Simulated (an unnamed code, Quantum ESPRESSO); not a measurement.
# Quantum ESPRESSO and the unnamed code on the carriers of ScF3

How far can the band-edge numbers of ScF3 be trusted? Compute them twice, with different programs.

Method: DFT LDA, scalar-relativistic, plane waves, PseudoDojo norm-conserving pseudopotentials, in Quantum ESPRESSO 7.5 and the unnamed code.

### Step 1. The structure

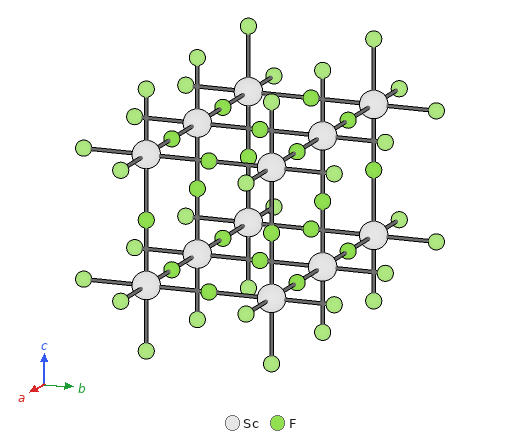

The starting structure, seen slightly off an axis (scandium white, fluorine green). 2×1×1 cells are drawn. Some periodic images of atoms are drawn too.

### Step 2. Ground state, Quantum ESPRESSO

The self-consistent density of the unstrained cell, on which its band runs build.

scf.in reads:

```
&CONTROL
  calculation = 'scf'
  prefix      = 'x'
  outdir      = './tmp'
  pseudo_dir  = './pseudo'
  tprnfor     = .true.
  tstress     = .true.
/
&SYSTEM
  ibrav       = 0
  nat         = 4
  ntyp        = 2
  ecutwfc     = 84.0
  occupations = 'fixed'
  nbnd        = 18
/
&ELECTRONS
  conv_thr         = 1.0d-12
  mixing_beta      = 0.7
  electron_maxstep = 100
/
ATOMIC_SPECIES
 Sc     44.9559  Sc.upf
 F      18.9984  F.upf
CELL_PARAMETERS angstrom
     3.970288020    0.000000000    0.000000000
     0.000000000    3.970288020    0.000000000
     0.000000000    0.000000000    3.970288020
ATOMIC_POSITIONS crystal
 Sc     0.000000000   0.000000000   0.000000000
 F      0.500000000   0.000000000   0.000000000
 F      0.000000000   0.500000000   0.000000000
 F      0.000000000   0.000000000   0.500000000
K_POINTS automatic
 6 6 6 0 0 0
```

Run with:

```sh
$ OMP_NUM_THREADS=1 mpirun -n 4 pw.x -nk 4 -in scf.in > scf.out
```

What it wrote:

```text
Program PWSCF v.7.5

     This program is part of the open-source Quantum ESPRESSO suite
     for quantum simulation of materials; please cite
         "P. Giannozzi et al., J. Phys.:Condens. Matter 21 395502 (2009);
         "P. Giannozzi et al., J. Phys.:Condens. Matter 29 465901 (2017);
         "P. Giannozzi et al., J. Chem. Phys. 152 154105 (2020);
     in publications or presentations arising from this work. More details at

     Message from routine setup:
     using ibrav=0 with symmetry is DISCOURAGED, use correct ibrav instead

     G-vector sticks info
     --------------------
     sticks:   dense  smooth     PW     G-vecs:    dense   smooth      PW
     Sum        1489    1489    437                43819    43819    6931

     Using Slab Decomposition

     bravais-lattice index     =            0
     lattice parameter (alat)  =       7.5028  a.u.
     unit-cell volume          =     422.3404 (a.u.)^3
     number of atoms/cell      =            4
     number of atomic types    =            2
     number of electrons       =        32.00
     number of Kohn-Sham states=           18
     kinetic-energy cutoff     =      84.0000  Ry
     charge density cutoff     =     336.0000  Ry
     scf convergence threshold =      1.0E-12
     mixing beta               =       0.7000
     number of iterations used =            8  plain     mixing
     Exchange-correlation= SLA  PW   NOGX NOGC
                           (   1   4   0   0   0   0   0)

     celldm(1)=   7.502757  celldm(2)=   0.000000  celldm(3)=   0.000000
     celldm(4)=   0.000000  celldm(5)=   0.000000  celldm(6)=   0.000000

     crystal axes: (cart. coord. in units of alat)
               a(1) = (   1.000000   0.000000   0.000000 )
               a(2) = (   0.000000   1.000000   0.000000 )
               a(3) = (   0.000000   0.000000   1.000000 )

     reciprocal axes: (cart. coord. in units 2 pi/alat)
               b(1) = (  1.000000  0.000000  0.000000 )
               b(2) = (  0.000000  1.000000  0.000000 )
               b(3) = (  0.000000  0.000000  1.000000 )

     PseudoPot. # 1 for Sc read from file:
     ./pseudo/Sc.upf
     Pseudo is Norm-conserving + core correction, Zval = 11.0
     Using radial grid of 1622 points,  6 beta functions with:
                l(1) =   0
                l(2) =   0
                l(3) =   1
                l(4) =   1
                l(5) =   2
                l(6) =   2

     PseudoPot. # 2 for F  read from file:
     ./pseudo/F.upf
     Pseudo is Norm-conserving + core correction, Zval =  7.0
     Using radial grid of  824 points,  5 beta functions with:
                l(1) =   0
                l(2) =   0
                l(3) =   1
                l(4) =   1
                l(5) =   2

     atomic species   valence    mass     pseudopotential
     Sc               11.00    44.95590     Sc( 1.00)
     F                 7.00    18.99840     F ( 1.00)

     48 Sym. Ops., with inversion, found

   Cartesian axes

     site n.     atom                  positions (alat units)
         1        Sc     tau(   1) = (   0.0000000   0.0000000   0.0000000  )
         2        F      tau(   2) = (   0.5000000   0.0000000   0.0000000  )
         3        F      tau(   3) = (   0.0000000   0.5000000   0.0000000  )
         4        F      tau(   4) = (   0.0000000   0.0000000   0.5000000  )

     number of k points=    20
                       cart. coord. in units 2pi/alat
        k(    1) = (   0.0000000   0.0000000   0.0000000), wk =   0.0092593
        k(    2) = (   0.0000000   0.0000000   0.1666667), wk =   0.0555556
        k(    3) = (   0.0000000   0.0000000   0.3333333), wk =   0.0555556
        k(    4) = (   0.0000000   0.0000000  -0.5000000), wk =   0.0277778
        k(    5) = (   0.0000000   0.1666667   0.1666667), wk =   0.1111111
        k(    6) = (   0.0000000   0.1666667   0.3333333), wk =   0.2222222
        k(    7) = (   0.0000000   0.1666667  -0.5000000), wk =   0.1111111
        k(    8) = (   0.0000000   0.3333333   0.3333333), wk =   0.1111111
        k(    9) = (   0.0000000   0.3333333  -0.5000000), wk =   0.1111111
        k(   10) = (   0.0000000  -0.5000000  -0.5000000), wk =   0.0277778
        k(   11) = (   0.1666667   0.1666667   0.1666667), wk =   0.0740741
        k(   12) = (   0.1666667   0.1666667   0.3333333), wk =   0.2222222
        k(   13) = (   0.1666667   0.1666667  -0.5000000), wk =   0.1111111
        k(   14) = (   0.1666667   0.3333333   0.3333333), wk =   0.2222222
        k(   15) = (   0.1666667   0.3333333  -0.5000000), wk =   0.2222222
        k(   16) = (   0.1666667  -0.5000000  -0.5000000), wk =   0.0555556
        k(   17) = (   0.3333333   0.3333333   0.3333333), wk =   0.0740741
        k(   18) = (   0.3333333   0.3333333  -0.5000000), wk =   0.1111111
        k(   19) = (   0.3333333  -0.5000000  -0.5000000), wk =   0.0555556
        k(   20) = (  -0.5000000  -0.5000000  -0.5000000), wk =   0.0092593

     Dense  grid:    43819 G-vectors     FFT dimensions: (  45,  45,  45)

     Initial potential from superposition of free atoms

     starting charge      31.9977, renormalised to      32.0000
     Starting wfcs are   22 randomized atomic wfcs

     per-process dynamical memory:    36.1 Mb

     Self-consistent Calculation

     iteration #  1     ecut=    84.00 Ry     beta= 0.70
     Davidson diagonalization with overlap
     ethr =  1.00E-02,  avg # of iterations =  1.9

     total energy              =    -244.55921110 Ry
     estimated scf accuracy    <       0.59357621 Ry

     iteration #  2     ecut=    84.00 Ry     beta= 0.70
     Davidson diagonalization with overlap
     ethr =  1.85E-03,  avg # of iterations =  4.2

     total energy              =    -244.67959829 Ry
     estimated scf accuracy    <       0.78422626 Ry

     iteration #  3     ecut=    84.00 Ry     beta= 0.70
     Davidson diagonalization with overlap
     ethr =  1.85E-03,  avg # of iterations =  3.0

     total energy              =    -244.83602130 Ry
     estimated scf accuracy    <       0.00313512 Ry

     iteration #  4     ecut=    84.00 Ry     beta= 0.70
     Davidson diagonalization with overlap
     ethr =  9.80E-06,  avg # of iterations =  5.8

     total energy              =    -244.84400964 Ry
     estimated scf accuracy    <       0.01027661 Ry

     iteration #  5     ecut=    84.00 Ry     beta= 0.70
     Davidson diagonalization with overlap
     ethr =  9.80E-06,  avg # of iterations =  4.5

     total energy              =    -244.84576913 Ry
     estimated scf accuracy    <       0.00006875 Ry

     iteration #  6     ecut=    84.00 Ry     beta= 0.70
     Davidson diagonalization with overlap
     ethr =  2.15E-07,  avg # of iterations =  5.5

     total energy              =    -244.84581850 Ry
     estimated scf accuracy    <       0.00008263 Ry

     iteration #  7     ecut=    84.00 Ry     beta= 0.70
     Davidson diagonalization with overlap
     ethr =  2.15E-07,  avg # of iterations =  4.1

     total energy              =    -244.84584477 Ry
     estimated scf accuracy    <       0.00001527 Ry

     iteration #  8     ecut=    84.00 Ry     beta= 0.70
     Davidson diagonalization with overlap
     ethr =  4.77E-08,  avg # of iterations =  2.8

     total energy              =    -244.84584838 Ry
     estimated scf accuracy    <       0.00000004 Ry

     iteration #  9     ecut=    84.00 Ry     beta= 0.70
     Davidson diagonalization with overlap
     ethr =  1.27E-10,  avg # of iterations =  5.8

     total energy              =    -244.84584845 Ry
     estimated scf accuracy    <       0.00000021 Ry

     iteration # 10     ecut=    84.00 Ry     beta= 0.70
     Davidson diagonalization with overlap
     ethr =  1.27E-10,  avg # of iterations =  5.2

     total energy              =    -244.84584851 Ry
     estimated scf accuracy    <          4.1E-09 Ry

     iteration # 11     ecut=    84.00 Ry     beta= 0.70
     Davidson diagonalization with overlap
     ethr =  1.29E-11,  avg # of iterations =  3.1

     total energy              =    -244.84584851 Ry
     estimated scf accuracy    <          8.7E-11 Ry

     iteration # 12     ecut=    84.00 Ry     beta= 0.70
     Davidson diagonalization with overlap
     ethr =  2.71E-13,  avg # of iterations =  5.1

     total energy              =    -244.84584851 Ry
     estimated scf accuracy    <          9.2E-12 Ry

     iteration # 13     ecut=    84.00 Ry     beta= 0.70
     Davidson diagonalization with overlap
     ethr =  1.00E-13,  avg # of iterations =  2.6

     total energy              =    -244.84584851 Ry
     estimated scf accuracy    <          2.8E-12 Ry

     iteration # 14     ecut=    84.00 Ry     beta= 0.70
     Davidson diagonalization with overlap
     ethr =  1.00E-13,  avg # of iterations =  1.0

     End of self-consistent calculation

          k = 0.0000 0.0000 0.0000 (  5449 PWs)   bands (ev):

   -45.4953 -24.4964 -24.4964 -24.4964 -20.0173 -19.7374 -19.7374  -2.1132
    -2.1132  -2.1132  -0.9753  -0.9753  -0.9753  -0.9132  -0.9132  -0.9132
     6.0384   6.0384

          k = 0.0000 0.0000 0.1667 (  5502 PWs)   bands (ev):

   -45.4938 -24.6381 -24.4951 -24.4951 -19.9555 -19.7359 -19.5327  -2.4070
    -2.0812  -2.0812  -1.2182  -1.0969  -1.0969  -1.0093  -0.9300  -0.9300
     6.0495   6.2830

          k = 0.0000 0.0000 0.3333 (  5486 PWs)   bands (ev):

   -45.4908 -24.8889 -24.4924 -24.4924 -19.9231 -19.7327 -19.0515  -3.1429
    -1.9845  -1.9845  -1.5643  -1.3919  -1.3919  -1.0763  -0.9286  -0.9286
     6.0721   6.7696

          k = 0.0000 0.0000-0.5000 (  5478 PWs)   bands (ev):

   -45.4893 -25.0018 -24.4910 -24.4910 -19.9161 -19.7311 -18.8069  -3.5358
    -1.8838  -1.8838  -1.6736  -1.5862  -1.5862  -1.1093  -0.9266  -0.9266
     6.0834   7.0135

          k = 0.0000 0.1667 0.1667 (  5481 PWs)   bands (ev):

   -45.4923 -24.6382 -24.6350 -24.4937 -19.8801 -19.5817 -19.4946  -2.4123
    -2.3664  -2.0507  -1.5398  -1.1422  -1.1353  -1.1049  -1.0270  -0.8760
     6.2835   6.3037

          k = 0.0000 0.1667 0.3333 (  5483 PWs)   bands (ev):

   -45.4893 -24.8872 -24.6336 -24.4910 -19.8502 -19.5401 -19.0497  -3.1363
    -2.3402  -1.9798  -1.9576  -1.3910  -1.3322  -1.1115  -1.0584  -0.8211
     6.3149   6.7799

          k = 0.0000 0.1667-0.5000 (  5478 PWs)   bands (ev):

   -45.4878 -25.0001 -24.6321 -24.4896 -19.8444 -19.5371 -18.8054  -3.5324
    -2.2692  -2.1853  -1.8590  -1.5801  -1.4083  -1.1070  -1.0582  -0.8179
     6.3260   7.0237

          k = 0.0000 0.3333 0.3333 (  5492 PWs)   bands (ev):

   -45.4863 -24.8852 -24.8826 -24.4883 -19.8260 -19.0701 -19.0282  -3.1296
    -3.1098  -2.4702  -1.8733  -1.4273  -1.3154  -1.2972  -1.2951  -0.5631
     6.7899   6.8106

          k = 0.0000 0.3333-0.5000 (  5480 PWs)   bands (ev):

[...]
6.8107   7.0443

          k = 0.0000-0.5000-0.5000 (  5472 PWs)   bands (ev):

[...]
7.0548   7.0548

          k = 0.1667 0.1667 0.1667 (  5497 PWs)   bands (ev):

[...]
6.4922   6.5256

          k = 0.1667 0.1667 0.3333 (  5477 PWs)   bands (ev):

[...]
6.5336   6.9543

          k = 0.1667 0.1667-0.5000 (  5500 PWs)   bands (ev):

[...]
6.5449   7.1843

          k = 0.1667 0.3333 0.3333 (  5485 PWs)   bands (ev):

[...]
6.9716   6.9971

          k = 0.1667 0.3333-0.5000 (  5500 PWs)   bands (ev):

[...]
6.9950   7.2160

          k = 0.1667-0.5000-0.5000 (  5468 PWs)   bands (ev):

[...]
7.2270   7.2270

          k = 0.3333 0.3333 0.3333 (  5514 PWs)   bands (ev):

   -45.4818 -24.8814 -24.8777 -24.8777 -19.0951 -19.0239 -19.0239  -3.1118
    -3.0922  -3.0922  -2.4813  -2.3940  -2.3940  -0.6019  -0.6019  -0.5197
     7.3488   7.3903

          k = 0.3333 0.3333-0.5000 (  5522 PWs)   bands (ev):

   -45.4803 -24.9914 -24.8785 -24.8761 -19.0698 -19.0225 -18.7982  -3.5165
    -3.0936  -3.0828  -2.6359  -2.5651  -2.4104  -0.5735  -0.5176  -0.4520
     7.3873   7.5685

          k = 0.3333-0.5000-0.5000 (  5524 PWs)   bands (ev):

   -45.4788 -24.9897 -24.9897 -24.8757 -19.0447 -18.7968 -18.7968  -3.5298
    -3.4964  -3.0786  -2.7773  -2.5863  -2.5863  -0.4836  -0.4836  -0.3602
     7.5951   7.5952

          k =-0.5000-0.5000-0.5000 (  5520 PWs)   bands (ev):

   -45.4773 -24.9880 -24.9880 -24.9880 -18.7954 -18.7954 -18.7954  -3.5407
    -3.4945  -3.4945  -2.7625  -2.7625  -2.7625  -0.3589  -0.3589  -0.3589
     7.7913   7.7913

     highest occupied, lowest unoccupied level (ev):    -0.3589    6.0384

!    total energy              =    -244.84584851 Ry
     estimated scf accuracy    <          5.5E-13 Ry

     The total energy is the sum of the following terms:
     one-electron contribution =    -157.25487270 Ry
     hartree contribution      =      91.01459134 Ry
     xc contribution           =     -48.52301477 Ry
     ewald contribution        =    -130.08255238 Ry

     convergence has been achieved in  14 iterations

     Forces acting on atoms (cartesian axes, Ry/au):

     atom    1 type  1   force =     0.00000000    0.00000000    0.00000000
     atom    2 type  2   force =     0.00000000    0.00000000    0.00000000
     atom    3 type  2   force =     0.00000000    0.00000000    0.00000000
     atom    4 type  2   force =     0.00000000    0.00000000    0.00000000

     Total force =     0.000000     Total SCF correction =     0.000000

     Computing stress (Cartesian axis) and pressure

          total   stress  (Ry/bohr**3)                   (kbar)     P=       -0.11
  -0.00000076   0.00000000   0.00000000           -0.11        0.00        0.00
   0.00000000  -0.00000076   0.00000000            0.00       -0.11        0.00
   0.00000000   0.00000000  -0.00000076            0.00        0.00       -0.11

     Writing all to output data dir ./tmp/x.save/ :
     XML data file, charge density, pseudopotentials, collected wavefunctions

   JOB DONE.
```

The job ended after 13 s (4 MPI ranks of Intel Xeon Platinum 8559C (Emerald Rapids), shared host; peak memory 0.1 GiB).

This step gave:

```yaml
free_energy: -3331.2975 eV
energy_per_atom: -832.8244 eV
volume_per_atom: 15.65 Å³
pressure: -0.01100 GPa
gap_on_the_ground_state_mesh: 6.397 eV
```

At this level the gap is 6.40 eV on the k-mesh of the self-consistent run, which can miss the band edges.

[end of part 1 of 4]

[Launcher and loader lines and one remark on files are left out of these logs.]

[Logs are printed without paths, hosts, clocks, repeated set-up lines and the standing remarks that a program may print on its own settings, such as how far it seeks lower states.]

[Hosts, paths, dates, database ids (printed as entryN), source tags and the programs' standing remarks are cut or masked in the printed files.]
